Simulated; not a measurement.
# TiPbO₃ seen along its three axes

TiPbO₃ in the tetragonal space group P4mm, a = 3.838 Å and c = 4.784 Å. Cell and atoms were relaxed with PBE.

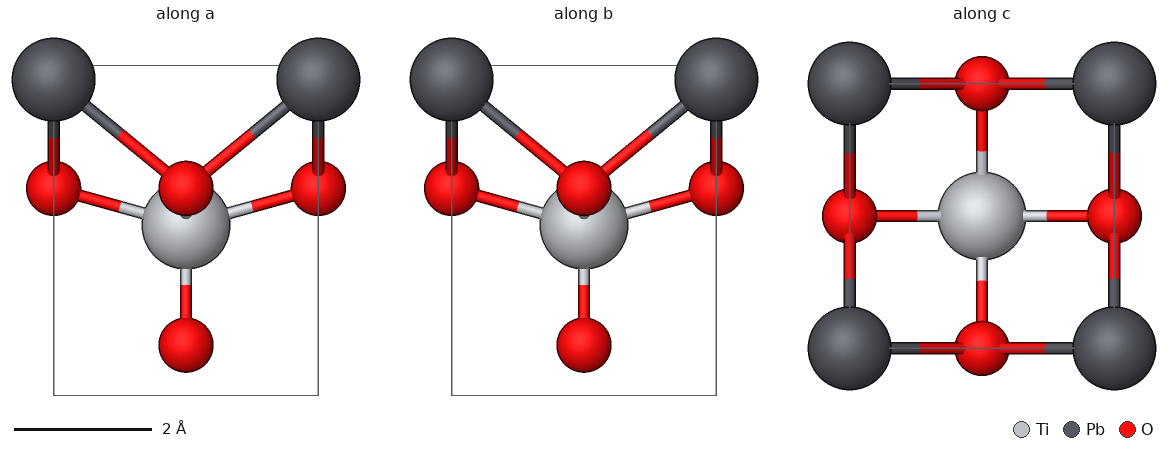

Down c the outline of the cell is a square, 3.84 Å on a side. The other two views show the cell's height c = 4.78 Å.

Atoms that lie behind one another merge in such a view: the 10 balls drawn show at 7 places down a, 7 places down b and 9 places down c.

The relaxed cell's volume is 11.7 % larger than the measured one.

Cost of the run (cell relaxation, PBE, TiPbO3, 5 atoms, k-mesh 7×7×7, cutoff 420 eV): 41 s of wall time on 4 threads of Arm Neoverse V2, shared host.
